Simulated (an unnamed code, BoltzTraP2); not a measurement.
# Strain and the band edges of PbSe

Aim: how do the band edges of PbSe move and split under small strains? The cell was relaxed beforehand at this level; its volume lies 9.2 % under that of the starting entry.

Program: the unnamed code. Level of theory: DFT LDA, scalar-relativistic, plane waves, PAW. Results are calculated unless marked as measured.

### Step 1. The starting structure

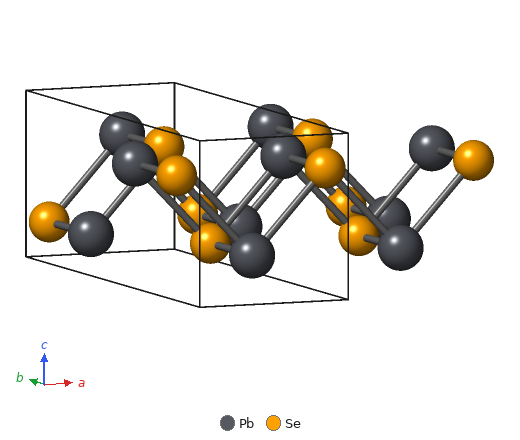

Start, viewed slightly off an axis; lead dark grey, selenium orange. 2×1×1 cells are drawn. This picture shows the conventional cell, with its axes. Some periodic images of atoms are drawn too.

### Step 2. Tighter thresholds

The runs that follow take small differences, which need a base closer to rest than an ordinary relaxation gives.

Input file input.yaml:

```yaml
crystal:
  lattice:
    - [2.0985589122, -5.8265026857, 0.0]
    - [2.0985589122, 5.8265026857, 0.0]
    - [0.0, 0.0, 4.3688956415]
  atoms:
    - { symbol: Pb, position: [0.626383593, 0.373616407, 0.75] }
    - { symbol: Pb, position: [0.373616407, 0.626383593, 0.25] }
    - { symbol: Se, position: [0.8665324634, 0.1334675366, 0.75] }
    - { symbol: Se, position: [0.1334675366, 0.8665324634, 0.25] }
kpoints:
  mp_grid: { grid: [8, 8, 6] }
hamiltonian:
  xc: lda
scf:
  occupations: { method: fixed }
output:
  forces: true
  stress: true
  eigenvalues: true
relax:
  adjacent_minimum: "off"
  f_tol: 0.001
  max_steps: 60
  cell: { stress_tol: 0.01 }
```

The run is started by

```
$ dft run input.yaml --threads 2 --pin off --max-ram 5120MiB --backend cpu --events-out ev --progress --plain --runs-dir out
```

Numbers of over 12 decimals in the logs are rounded to 6 here.

The log of the run:

```text
Engine: dft, x86_64-unknown-linux-gnu
Pseudopotentials: kind: paw
Pseudopotential: Pb, paw, valence charge 14, recommended cutoff 420 eV (normal), Pb.paw
Pseudopotential: Se, paw, valence charge 16, recommended cutoff 420 eV (normal), Se.paw
Functional definition: SPW92
  exchange = slater_x
  correlation = pw_c
Crystal: 4 atoms, lattice volume = 106.839 Å³
Basis set: ecut = 420 eV, 2063 PW (Γ)
[...]
cell:  # Å, volume = 106.8018 Å³
    - [2.098053, -5.826847, 0]
    - [2.098053, 5.826847, 0]
    - [0, 0, 4.368158]
  atoms:
    - { symbol: Pb, position: [0.626348, 0.373652, 0.750000] }
    - { symbol: Pb, position: [0.373652, 0.626348, 0.25] }
    - { symbol: Se, position: [0.866590, 0.133410, 0.750000] }
    - { symbol: Se, position: [0.133410, 0.866590, 0.25] }
[key lines of the parts left out:]
SCF converged after 5 iterations
Free energy (F): -33973.143374 eV
Fermi energy:    9.262393 eV
P = ⅓ Tr σ = 0.0005 GPa (0.005 kbar)
```

Elapsed: 9.3 s, on 2 threads of AMD EPYC 9R45, shared host; peak memory 0.62 GiB.

Little changed from the start: no atom moved by 0.005 Å and no cell edge by 0.1 %.

This step gave:

```yaml
free_energy: -33973.1434 eV
pressure: 5.03e-4 GPa
energy_per_atom: -8493.2858 eV
volume_per_atom: 26.70 Å³
vbm_k: 0.125, 0.25, 0
cbm_k: 0.375, 0.375, 0
gap_on_the_ground_state_mesh: 0.8114 eV
direct_gap_on_the_ground_state_mesh: 0.9518 eV
```

### Step 3. Curvature at the band edges

Central differences along 13 directions give the curvature at each extremum. Two step lengths are used, which the caption names.

Input file input.yaml:

```yaml
crystal:
  lattice:
    - [2.0980527452, -5.8268473988, 0.0]
    - [2.0980527452, 5.8268473988, 0.0]
    - [0.0, 0.0, 4.3681579262]
  atoms:
    - { symbol: Pb, position: [0.6263483538, 0.3736516462, 0.75] }
    - { symbol: Pb, position: [0.3736516462, 0.6263483538, 0.25] }
    - { symbol: Se, position: [0.8665900195, 0.1334099805, 0.75] }
    - { symbol: Se, position: [0.1334099805, 0.8665900195, 0.25] }
kpoints:
  mp_grid: { grid: [8, 8, 6] }
hamiltonian:
  xc: lda
scf:
  occupations: { method: gaussian, width: 0.01 }
  n_extra_bands: 10
output:
  eigenvalues: true
  eigenstates:
    kpoints:
      - [0.209207136, 0.209207136, 0.0]
      - [0.21187846, 0.21187846, 0.0]
      - [0.201788163, 0.216626108, 0.0]
      - [0.209207136, 0.209207136, 0.005561711]
      - [0.205850041, 0.216342053, 0.0]
      - [0.216342053, 0.205850041, 0.0]
      - [0.211096047, 0.211096047, 0.003932724]
      - [0.211096047, 0.211096047, -0.003932724]
      [... 257 more points cut here ...]
checkpoint:
  read: start.run
  write: ck
  compress: false
  write_wavefunctions: false
  write_every: 100000
```

The log of the run:

```text
[...]
Crystal: 4 atoms, lattice volume = 106.802 Å³
Basis set: ecut = 420 eV, 2063 PW (Γ)
Bands: 40, of which v1, the nominal top of the filled ones, is band 30 counted from 1 (29 counted from 0)
Symmetry: 8 space group operations
[...]
k-points: 84 of 384
[...]
--- Band table (eV; the first three rows and the last of 84) ---
  k-point 0: bands = [... 26 lower, 6.9278, 7.2970, 7.7496, 8.6318, 13.4553, 13.5740, 14.0399, 14.5263, ... 6 higher]
  k-point 1: bands = [... 26 lower, 7.1442, 7.5026, 8.0637, 8.4113, 13.0018, 13.2365, 13.3568, 13.7959, ... 6 higher]
  k-point 2: bands = [... 26 lower, 7.7112, 7.9999, 8.4052, 8.7909, 11.5676, 11.5710, 11.9136, 12.2950, ... 6 higher]
  k-point 83: bands = [... 26 lower, 8.3191, 8.3191, 8.6655, 8.6655, 10.4781, 10.4781, 12.0600, 12.0600, ... 6 higher]
[key lines of the parts left out:]
SCF converged after 7 iterations
Free energy (F): -33973.143374 eV
Fermi energy:    9.668135 eV
```

Wall time 7.7 s (2 threads); peak memory 0.81 GiB; 15 s of CPU time.

This step gave:

| Quantity | Value |
| --- | --- |
| gap | 0.552 eV |
| least direct gap at the extrema | 0.5536 eV |

Principal masses from central differences at 0.008 and 0.03 1/Å; none where several bands meet, where no mass tensor could be fitted or where the gap at the point is too small for a parabola; further search points (duplicates, points on the flank of a listed extremum, points without a mass tensor) are left out. Band extrema:

```tsv
band	point	k1	k2	k3	valleys in the zone	degeneracy	E - E_VBM (eV)	direct gap there (eV)	m1 (m_e)	m2 (m_e)	m3 (m_e)	DOS mass of one valley (m_e)	conductivity mass (m_e)	non-parabolicity (1/eV)
conduction	Γ-SIGMA_0 0.74	0.2092	0.2092	0	2	1	0.552	0.5538	0.0756	0.0958	0.136	0.0994	0.0966	1.3
conduction	(-0.61,0.39,0)	0.3891	0.3891	0	2	1	0.6745	1.561	0.0655	0.56	1.33	0.365	0.169	0.48
valence	Γ-SIGMA_0 0.73	0.2072	0.2072	0	2	1	0	0.5536	0.0786	0.114	0.719	0.186	0.131	2.1
valence	(0.31,-0.31,0.39)	0.3146	-0.3146	0.393	4	1	-0.0479	0.9969	0.111	0.116	14	0.565	0.17	1.1
```

The refined gap is 0.552 eV, 259 meV under the value on the ground-state mesh, which misses an extremum. Spin–orbit coupling is left out, and with these heavy atoms it can move the edges and change the masses.

### Step 4. Strained cell: uniform, +0.5 %

Uniform scaling of the cell gives the volume potentials and the stiffness against it.

The cell differs from the one that the last finished run ended in (a 6.193 → 6.224 Å, b 6.193 → 6.224 Å, c 4.368 → 4.390 Å).

Input file input.yaml:

```yaml
crystal:
  lattice:
    - [2.108543009, -5.8559816358, 0.0]
    - [2.108543009, 5.8559816358, 0.0]
    - [0.0, 0.0, 4.3899987158]
  atoms:
    - { symbol: Pb, position: [0.6263483538, 0.3736516462, 0.75] }
    - { symbol: Pb, position: [0.3736516462, 0.6263483538, 0.25] }
    - { symbol: Se, position: [0.8665900195, 0.1334099805, 0.75] }
    - { symbol: Se, position: [0.1334099805, 0.8665900195, 0.25] }
kpoints:
  mp_grid: { grid: [6, 6, 6] }
hamiltonian:
  xc: lda
scf:
  occupations: { method: gaussian, width: 0.01 }
  n_extra_bands: 7
output:
  forces: true
  stress: true
  eigenvalues: true
  eigenstates:
    kpoints:
      - [-0.209207136, -0.209207136, 0.0]
      - [0.5, 0.5, -0.385650916]
      - [-0.389082933, -0.389082933, 0.0]
      - [-0.207220567, -0.207220567, 0.0]
  write_potential: true
  volumetric_format: npy
relax:
  adjacent_minimum: "off"
  f_tol: 0.002
  max_steps: 30
```

The log of the run:

```text
[...]
--- Relaxed structure (4 steps of the walk, 4 accepted, 0 SCFs on fresh bases) ---
  F+E_penalty+E_count = -33973.14100501 eV   max|allowed force component| = 7.531e-5 eV/Å
  atoms:
    - { symbol: Pb, position: [0.627219, 0.372781, 0.75] }
    - { symbol: Pb, position: [0.372781, 0.627219, 0.25] }
    - { symbol: Se, position: [0.866368, 0.133632, 0.75] }
    - { symbol: Se, position: [0.133632, 0.866368, 0.25] }
[key lines of the parts left out:]
SCF converged after 3 iterations
Free energy (F): -33973.141005 eV
Fermi energy:    9.450576 eV
P = ⅓ Tr σ = -0.7092 GPa (-7.092 kbar)
```

Run time: 6.3 s. Hardware: 2 threads; peak memory 0.56 GiB; 12 s of CPU time.

The steps of the relaxation:

```tsv
step	energy less that of the first step (eV)	largest force component (eV/Å)
1	0.0000	0.0602
2	-0.0004	0.0422
3	-0.0007	0.0001
4	-0.0007	0.0001
```

Forces are held to the 8 operations that the run works with; a distortion that breaks them can't arise in this run.

The atoms that moved most (Å):

```tsv
atom	dx	dy	dz	length
Pb1	0.000	-0.010	0.000	0.010
Pb2	0.000	0.010	0.000	0.010
```

The relaxed structure:

```
Pb Se
1.0
     2.10854   -5.85598    0.00000
     2.10854    5.85598    0.00000
     0.00000    0.00000    4.39000
Pb Se
2 2
Cartesian
  2.1085 -1.4900 3.2925
  2.1085 1.4900 1.0975
  2.1085 -4.2909 3.2925
  2.1085 4.2909 1.0975
```

From the run's Fermi level; bands 1 to 30 are filled. Levels at the listed points:

```tsv
k1	k2	k3	band 28 (eV)	band 29 (eV)	band 30 (eV)	band 31 (eV)	band 32 (eV)	band 33 (eV)
-0.2092	-0.2092	0	-1.273	-1.248	-0.3164	0.2651	1.334	1.428
0.5	0.5	-0.3857	-1.306	-1.155	-0.3299	0.3288	0.9207	2.228
-0.3891	-0.3891	0	-1.954	-1.257	-1.173	0.4167	2.303	2.388
-0.2072	-0.2072	0	-1.266	-1.245	-0.3158	0.2681	1.363	1.458
```

The pressure is -0.71 GPa.

### Step 5. Strained cell: uniform, -0.5 %

The same strain reversed: the difference of the two runs gives the linear term.

The cell differs from the one that the last finished run ended in (a 6.224 → 6.162 Å, b 6.224 → 6.162 Å, c 4.390 → 4.346 Å).

Changes to input.yaml since step 4:

```diff
@@ -2,5 +2,5 @@
   lattice:
-    - [2.108543009, -5.8559816358, 0.0]
-    - [2.108543009, 5.8559816358, 0.0]
-    - [0.0, 0.0, 4.3899987158]
+    - [2.0875624815, -5.7977131618, 0.0]
+    - [2.0875624815, 5.7977131618, 0.0]
+    - [0.0, 0.0, 4.3463171365]
   atoms:
```

The log of the run:

```text
[...]
Crystal: 4 atoms, lattice volume = 105.208 Å³
Basis set: ecut = 420 eV, 2031 PW (Γ)
Bands: 37, of which v1, the nominal top of the filled ones, is band 30 counted from 1 (29 counted from 0)
Symmetry: 8 space group operations
[...]
k-points: 52 of 216
[...]
--- Relaxed structure (4 steps of the walk, 4 accepted, 0 SCFs on fresh bases) ---
  F+E_penalty+E_count = -33973.14118227 eV   max|allowed force component| = 5.982e-4 eV/Å
  atoms:
    - { symbol: Pb, position: [0.625251, 0.374749, 0.75] }
    - { symbol: Pb, position: [0.374749, 0.625251, 0.25] }
    - { symbol: Se, position: [0.866616, 0.133384, 0.75] }
    - { symbol: Se, position: [0.133384, 0.866616, 0.25] }
[key lines of the parts left out:]
SCF converged after 3 iterations
Free energy (F): -33973.141182 eV
Fermi energy:    9.908815 eV
P = ⅓ Tr σ = 0.7384 GPa (7.384 kbar)
```

Wall time 6 s (2 threads); peak memory 0.55 GiB; 12 s of CPU time.

Step by step:

```tsv
step	energy less that of the first step (eV)	largest force component (eV/Å)
1	0.0000	0.0710
2	-0.0004	0.0543
3	-0.0009	0.0006
4	-0.0009	0.0006
```

Forces are held to the 8 operations that the run works with; a distortion that breaks them can't arise in this run.

The atoms that moved most (Å):

```tsv
atom	dx	dy	dz	length
Pb1	0.000	0.013	0.000	0.013
Pb2	0.000	-0.013	0.000	0.013
```

Final coordinates:

```xyz
4
Lattice="2.0876 -5.7977 0.0000 2.0876 5.7977 0.0000 0.0000 0.0000 4.3463" Properties=species:S:1:pos:R:3 pbc="T T T"
Pb    2.0876   -1.4523    3.2597
Pb    2.0876    1.4523    1.0866
Se    2.0876   -4.2511    3.2597
Se    2.0876    4.2511    1.0866
```

From the run's Fermi level; bands 1 to 30 are filled. Levels at the listed points:

```tsv
k1	k2	k3	band 28 (eV)	band 29 (eV)	band 30 (eV)	band 31 (eV)	band 32 (eV)	band 33 (eV)
-0.2092	-0.2092	0	-1.281	-1.276	-0.273	0.2591	1.333	1.38
0.5	0.5	-0.3857	-1.346	-1.159	-0.2977	0.3203	0.9389	2.253
-0.3891	-0.3891	0	-1.976	-1.287	-1.177	0.3448	2.303	2.436
-0.2072	-0.2072	0	-1.274	-1.274	-0.2692	0.2583	1.363	1.411
```

The pressure is 0.74 GPa.

### Step 6. Strained cell: along x, +0.5 %

A stretch along x gives the potentials and stresses for that axis.

Changes to input.yaml since step 5:

```diff
@@ -2,5 +2,5 @@
   lattice:
-    - [2.0875624815, -5.7977131618, 0.0]
-    - [2.0875624815, 5.7977131618, 0.0]
-    - [0.0, 0.0, 4.3463171365]
+    - [2.108543009, -5.8268473988, 0.0]
+    - [2.108543009, 5.8268473988, 0.0]
+    - [0.0, 0.0, 4.3681579262]
   atoms:
```

The log of the run:

```text
[...]
Crystal: 4 atoms, lattice volume = 107.336 Å³
Basis set: ecut = 420 eV, 2079 PW (Γ)
Bands: 37, of which v1, the nominal top of the filled ones, is band 30 counted from 1 (29 counted from 0)
Symmetry: 8 space group operations
[...]
k-points: 52 of 216
[...]
--- Relaxed structure (3 steps of the walk, 3 accepted, 0 SCFs on fresh bases) ---
  F+E_penalty+E_count = -33973.14383623 eV   max|allowed force component| = 2.275e-5 eV/Å
  atoms:
    - { symbol: Pb, position: [0.626469, 0.373531, 0.750000] }
    - { symbol: Pb, position: [0.373531, 0.626469, 0.250000] }
    - { symbol: Se, position: [0.866564, 0.133436, 0.750000] }
    - { symbol: Se, position: [0.133436, 0.866564, 0.250000] }
[key lines of the parts left out:]
SCF converged after 4 iterations
Free energy (F): -33973.143836 eV
Fermi energy:    9.593499 eV
P = ⅓ Tr σ = -0.2868 GPa (-2.868 kbar)
```

The job ended after 5 s (2 threads; peak memory 0.56 GiB; 9.6 s of CPU time).

Hardly anything moved in the relaxation; the energy changed by under 0.2 meV an atom.

From the run's Fermi level; bands 1 to 30 are filled. Levels at the listed points:

```tsv
k1	k2	k3	band 28 (eV)	band 29 (eV)	band 30 (eV)	band 31 (eV)	band 32 (eV)	band 33 (eV)
-0.2092	-0.2092	0	-1.261	-1.237	-0.2881	0.283	1.361	1.423
0.5	0.5	-0.3857	-1.327	-1.152	-0.3334	0.3177	0.9391	2.218
-0.3891	-0.3891	0	-1.942	-1.253	-1.18	0.4069	2.298	2.416
-0.2072	-0.2072	0	-1.254	-1.235	-0.2867	0.2847	1.39	1.453
```

### Step 7. Strained cell: along x, -0.5 %

The opposite sign, so that central differences cancel the even orders.

The cell differs from the one that the last finished run ended in (γ 140.2 → 140.6°; other edges change by under 0.2 %).

Changes to input.yaml since step 6:

```diff
@@ -2,4 +2,4 @@
   lattice:
-    - [2.108543009, -5.8268473988, 0.0]
-    - [2.108543009, 5.8268473988, 0.0]
+    - [2.0875624815, -5.8268473988, 0.0]
+    - [2.0875624815, 5.8268473988, 0.0]
     - [0.0, 0.0, 4.3681579262]
```

The log of the run:

```text
[...]
Crystal: 4 atoms, lattice volume = 106.268 Å³
Basis set: ecut = 420 eV, 2039 PW (Γ)
Bands: 37, of which v1, the nominal top of the filled ones, is band 30 counted from 1 (29 counted from 0)
Symmetry: 8 space group operations
[...]
k-points: 52 of 216
[...]
--- Relaxed structure (4 steps of the walk, 4 accepted, 0 SCFs on fresh bases) ---
  F+E_penalty+E_count = -33973.14401156 eV   max|allowed force component| = 1.370e-4 eV/Å
  atoms:
    - { symbol: Pb, position: [0.626000, 0.374000, 0.75] }
    - { symbol: Pb, position: [0.374000, 0.626000, 0.25] }
    - { symbol: Se, position: [0.866468, 0.133532, 0.75] }
    - { symbol: Se, position: [0.133532, 0.866468, 0.25] }
[key lines of the parts left out:]
SCF converged after 2 iterations
Free energy (F): -33973.144012 eV
Fermi energy:    9.761694 eV
P = ⅓ Tr σ = 0.2603 GPa (2.603 kbar)
```

Run time: 6 s. Hardware: 2 threads; peak memory 0.55 GiB; 12 s of CPU time.

Hardly anything moved in the relaxation; the energy changed by under 0.2 meV an atom.

From the run's Fermi level; bands 1 to 30 are filled. Levels at the listed points:

```tsv
k1	k2	k3	band 28 (eV)	band 29 (eV)	band 30 (eV)	band 31 (eV)	band 32 (eV)	band 33 (eV)
-0.2092	-0.2092	0	-1.292	-1.286	-0.2996	0.2388	1.306	1.386
0.5	0.5	-0.3857	-1.324	-1.162	-0.2911	0.3276	0.9179	2.265
-0.3891	-0.3891	0	-1.987	-1.292	-1.171	0.355	2.31	2.409
-0.2072	-0.2072	0	-1.285	-1.284	-0.2971	0.2397	1.336	1.417
```

### Step 8. Strained cell: along y, +0.5 %

A stretch along y gives the potentials and stresses for that axis.

The cell differs from the one that the last finished run ended in (a 6.190 → 6.220 Å, b 6.190 → 6.220 Å).

Changes to input.yaml since step 7:

```diff
@@ -2,4 +2,4 @@
   lattice:
-    - [2.0875624815, -5.8268473988, 0.0]
-    - [2.0875624815, 5.8268473988, 0.0]
+    - [2.0980527452, -5.8559816358, 0.0]
+    - [2.0980527452, 5.8559816358, 0.0]
     - [0.0, 0.0, 4.3681579262]
```

The log of the run:

```text
[...]
Crystal: 4 atoms, lattice volume = 107.336 Å³
Basis set: ecut = 420 eV, 2067 PW (Γ)
Bands: 37, of which v1, the nominal top of the filled ones, is band 30 counted from 1 (29 counted from 0)
Symmetry: 8 space group operations
[...]
k-points: 52 of 216
[...]
--- Relaxed structure (4 steps of the walk, 4 accepted, 0 SCFs on fresh bases) ---
  F+E_penalty+E_count = -33973.14410775 eV   max|allowed force component| = 7.033e-4 eV/Å
  atoms:
    - { symbol: Pb, position: [0.626644, 0.373356, 0.75] }
    - { symbol: Pb, position: [0.373356, 0.626644, 0.25] }
    - { symbol: Se, position: [0.865999, 0.134001, 0.75] }
    - { symbol: Se, position: [0.134001, 0.865999, 0.25] }
[key lines of the parts left out:]
SCF converged after 2 iterations
Free energy (F): -33973.144108 eV
Fermi energy:    9.600361 eV
P = ⅓ Tr σ = -0.1771 GPa (-1.771 kbar)
```

It took 6.1 s on 2 threads; peak memory 0.56 GiB.

From the run's Fermi level; bands 1 to 30 are filled. Levels at the listed points:

```tsv
k1	k2	k3	band 28 (eV)	band 29 (eV)	band 30 (eV)	band 31 (eV)	band 32 (eV)	band 33 (eV)
-0.2092	-0.2092	0	-1.28	-1.262	-0.2949	0.2678	1.346	1.437
0.5	0.5	-0.3857	-1.313	-1.157	-0.2995	0.3311	0.9193	2.244
-0.3891	-0.3891	0	-1.99	-1.275	-1.168	0.368	2.334	2.426
-0.2072	-0.2072	0	-1.273	-1.26	-0.2929	0.2692	1.376	1.468
```

### Step 9. Strained cell: along y, -0.5 %

The opposite sign, so that central differences cancel the even orders.

The cell differs from the one that the last finished run ended in (a 6.220 → 6.166 Å, b 6.220 → 6.166 Å, γ 140.6 → 140.2°).

Changes to input.yaml since step 8:

```diff
@@ -2,4 +2,4 @@
   lattice:
-    - [2.0980527452, -5.8559816358, 0.0]
-    - [2.0980527452, 5.8559816358, 0.0]
+    - [2.0980527452, -5.7977131618, 0.0]
+    - [2.0980527452, 5.7977131618, 0.0]
     - [0.0, 0.0, 4.3681579262]
```

The log of the run:

```text
[...]
Crystal: 4 atoms, lattice volume = 106.268 Å³
Basis set: ecut = 420 eV, 2055 PW (Γ)
Bands: 37, of which v1, the nominal top of the filled ones, is band 30 counted from 1 (29 counted from 0)
Symmetry: 8 space group operations
[...]
k-points: 52 of 216
[...]
--- Relaxed structure (4 steps of the walk, 4 accepted, 0 SCFs on fresh bases) ---
  F+E_penalty+E_count = -33973.14414060 eV   max|allowed force component| = 1.022e-4 eV/Å
  atoms:
    - { symbol: Pb, position: [0.625805, 0.374195, 0.750000] }
    - { symbol: Pb, position: [0.374195, 0.625805, 0.250000] }
    - { symbol: Se, position: [0.866996, 0.133004, 0.750000] }
    - { symbol: Se, position: [0.133004, 0.866996, 0.250000] }
[key lines of the parts left out:]
SCF converged after 3 iterations
Free energy (F): -33973.144141 eV
Fermi energy:    9.754543 eV
P = ⅓ Tr σ = 0.1532 GPa (1.532 kbar)
```

Wall time 6 s (2 threads); peak memory 0.55 GiB; 12 s of CPU time.

From the run's Fermi level; bands 1 to 30 are filled. Levels at the listed points:

```tsv
k1	k2	k3	band 28 (eV)	band 29 (eV)	band 30 (eV)	band 31 (eV)	band 32 (eV)	band 33 (eV)
-0.2092	-0.2092	0	-1.273	-1.261	-0.2928	0.2554	1.321	1.371
0.5	0.5	-0.3857	-1.339	-1.155	-0.3263	0.3153	0.9402	2.238
-0.3891	-0.3891	0	-1.939	-1.268	-1.182	0.3948	2.272	2.397
-0.2072	-0.2072	0	-1.266	-1.258	-0.2908	0.2564	1.35	1.402
```

(Part 1 of 2 ends here.)

[Launcher and loader lines and one remark on files are left out of these logs.]

[Logs are printed without paths, hosts, clocks, repeated set-up lines and the standing remarks that a program may print on its own settings, such as how far it seeks lower states.]

[Hosts, paths, dates, database ids (printed as entryN), source tags and the programs' standing remarks are cut or masked in the printed files.]
